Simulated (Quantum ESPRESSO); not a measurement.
# CrTe: one coupling from two orders, and a test

Aim: get Heisenberg couplings of CrTe from the energies of collinear orders, with pencil and paper, and test them on an order left out of the fit.

Program: Quantum ESPRESSO 7.5. Level of theory: PBEsol; plane waves with GBRV 1.5 PBEsol potentials, no spin-orbit coupling. Results are calculated unless marked as measured.

### Step 1. Set-up

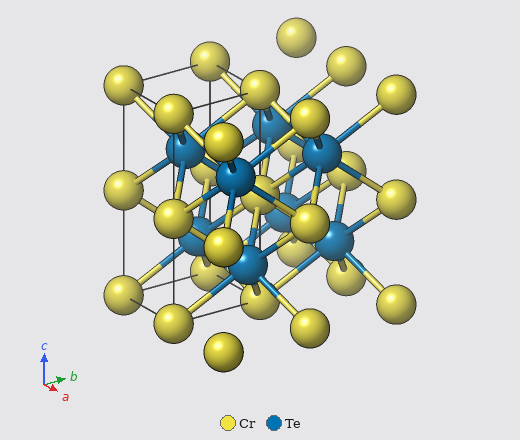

Start, viewed slightly off an axis; chromium yellow, tellurium blue. 2×2×1 cells are drawn. Bonds to atoms that aren't drawn are left out. Some periodic images of atoms are drawn too.

As a file:

```cif
data_structure
_symmetry_space_group_name_H-M 'P6_3/mmc'
_symmetry_Int_Tables_number 194
_cell_length_a 3.9810
_cell_length_b 3.9810
_cell_length_c 6.2110
_cell_angle_alpha 90.000
_cell_angle_beta 90.000
_cell_angle_gamma 120.000
_cell_volume 85.25
loop_
_atom_site_label
_atom_site_type_symbol
_atom_site_symmetry_multiplicity
_atom_site_Wyckoff_symbol
_atom_site_fract_x
_atom_site_fract_y
_atom_site_fract_z
_atom_site_occupancy
Cr1 Cr 2 a 0.00000 0.00000 0.00000 1
Te1 Te 2 c 0.33333 0.66667 0.25000 1
```

The cell comes from the Crystallography Open Database.

### Step 2. The parallel order

All energies count from this run.

Contents of pw.in:

```
&CONTROL
  calculation = 'scf'
  prefix = 'pwscf'
  outdir = './tmp'
  pseudo_dir = './pseudo'
  disk_io = 'nowf'
/
&SYSTEM
  ibrav = 0
  celldm(1) = 8
  nat = 4
  ntyp = 2
  ecutwfc = 40
  ecutrho = 280
  nbnd = 31
  occupations = 'smearing'
  smearing = 'fd'
  degauss = 0.00367493
  nspin = 2
  starting_magnetization(1) = 0.2143
  starting_magnetization(2) = 0
/
&ELECTRONS
  conv_thr = 8d-09
  electron_maxstep = 150
  mixing_beta = 0.3
/
ATOMIC_SPECIES
Cr     51.9961 cr_pbesol_v1.5.uspp.F.UPF
Te    127.6000 te_pbesol_v1.uspp.F.UPF
CELL_PARAMETERS alat
   0.9403749627669    0.0000000000000    0.0000000000000
  -0.4701874813834    0.8143886068470    0.0000000000000
   0.0000000000000    0.0000000000000    1.4671361200063
ATOMIC_POSITIONS crystal
Cr      0.0000000000    0.0000000000    0.0000000000
Cr      0.0000000000    0.0000000000    0.5000000000
Te      0.3333333333    0.6666666667    0.2500000000
Te      0.6666666667    0.3333333333    0.7500000000
K_POINTS automatic
6 6 6 0 0 0
```

Started as:

```sh
OMP_NUM_THREADS=1 mpirun -n 4 pw.x -nk 4 -in pw.in > pw.out
```

Log:

```text
Program PWSCF v.7.5 starts
     [... lines left out ...]
     number of atoms/cell      =            4
     [... lines left out ...]
     number of electrons       =        40.00
     number of Kohn-Sham states=           31
     kinetic-energy cutoff     =      40.0000  Ry
     charge density cutoff     =     280.0000  Ry
     scf convergence threshold =      8.0E-09
     [... lines left out ...]
     24 Sym. Ops., with inversion, found (12 have fractional translation)
     [... lines left out ...]
     number of k points=    28  Fermi-Dirac smearing, width (Ry)=  0.0037
     [... lines left out ...]
     iteration # 13     ecut=    40.00 Ry     beta= 0.30
     [... lines left out ...]
     Magnetic moment per site  (integrated on atomic sphere of radius R)
     atom   1 (R=0.270)  charge= 12.6152  magn=  3.3693
     atom   2 (R=0.270)  charge= 12.6152  magn=  3.3693
     atom   3 (R=0.270)  charge=  3.4158  magn= -0.0811
     atom   4 (R=0.270)  charge=  3.4158  magn= -0.0811
     [... lines left out ...]
     the Fermi energy is    11.0895 ev
!    total energy              =    -403.63381737 Ry
     estimated scf accuracy    <          5.1E-09 Ry
     smearing contrib. (-TS)   =      -0.00158795 Ry
     [... lines left out ...]
     total magnetization       =     7.22 Bohr mag/cell
     absolute magnetization    =     7.65 Bohr mag/cell
     convergence has been achieved in  13 iterations
   JOB DONE.
```

Elapsed: 26 s, on 4 MPI ranks of Intel Xeon Platinum 8488C (Sapphire Rapids), shared host; peak memory 0.53 GiB; 1.7 min of CPU time.

Spin moment in the atom's sphere by atom:

```tsv
atom	spin moment in the atom's sphere (μB)
Cr1	3.37
Cr2	3.37
Te3	-0.08
Te4	-0.08
```

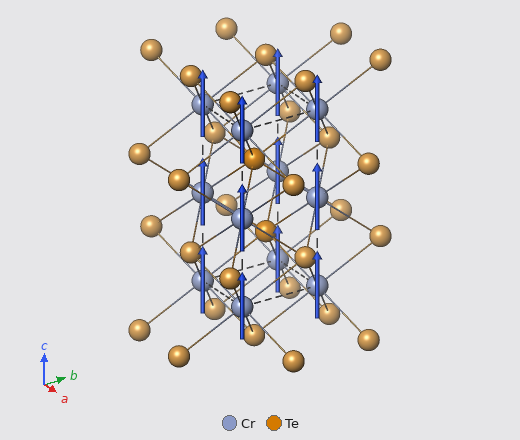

Spin moment in the atom's sphere as arrows, the longest 3.37 μB. Up and down stand for the sign. Arrows give size and sign along the axis of quantisation, drawn up and down the page. Some periodic images of atoms are drawn too.

Numbers from this step:

```
smearing term TS       : 0.02161 eV
magnetization          : 7.223 μB
absolute magnetization : 7.65 μB
final state            : ferromagnetic
```

### Step 3. The orders used for the fit

The other orders were run with the same settings, on meshes that hold the same points. Free energies are divided by the number of Cr atoms; q is in fractions of the reciprocal vectors of the first run's cell.

```tsv
order	atoms	mesh	free energy (eV)	eV per Cr	largest moment (μB)
F ++	4	6×6×6	-5491.7179	-2745.8589	3.37
AF +-	4	6×6×6	-5491.6270	-2745.8135	3.19
```

### Step 4. Counting neighbours

With E = −Σ J e_i·e_j over ordered pairs of unit vectors, turning a neighbour from parallel to opposed costs 2J a Cr atom. So an order lies 2 Σ n J over the parallel one, n being the opposed neighbours in each shell.

```tsv
shell	distance (Å)	neighbours	opposed in AF +-	opposed in AF q=(0,0,1/2) +-+-
J1	3.11	2	2	1
J2	3.98	6	0	0
```

Only J1 is kept, as an effective coupling that takes up all reversed shells.

### Step 5. Solving

```
2 × 2 × J1 = +45.4 meV    (AF +-)
J1 = +11.35 meV
```

### Step 6. The test

The couplings now give the orders that were left out:

```
2 × 1 × (+11.35) = +22.7 meV    (AF q=(0,0,1/2) +-+-)
```

The runs themselves:

```tsv
order	atoms	mesh	free energy (eV)	eV per Cr	largest moment (μB)	over the parallel order (meV)	foretold (meV)
AF q=(0,0,1/2) +-+-	8	6×6×3	-10983.4157	-2745.8539	3.26	+5.0	+22.7
```

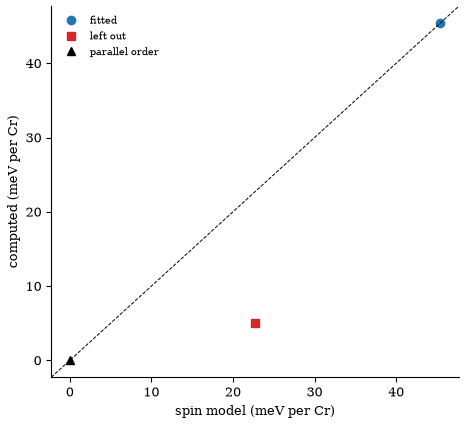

Computed energies of the orders against the model; the dashed line marks agreement.

### Step 7. Results

| Property | Result |
| --- | --- |
| effective J1 (Cr–Cr at 3.11 Å) | 11.3 meV |
| largest miss on the orders left out | 18 meV |

The model misses the order left out by 18 meV, 39 % of the largest energy difference, so it fails: these couplings alone don't describe the crystal. The largest moment changes by 5.4 % between the orders. Shells that were dropped are folded into the couplings or show in the miss.

[Logs and program files are shortened in this print: banners, set-up blocks, solver, clock and traceback lines can be left out without a mark of their own.]

[Logs are printed without paths, hosts, clocks, repeated set-up lines and the standing remarks that a program may print on its own settings, such as how far it seeks lower states.]

[Hosts, paths, dates, database ids (printed as entryN), source tags and the programs' standing remarks are cut or masked in the printed files.]

[Where a cell is said to come from a database of computed structures, the database is the Materials Project.]
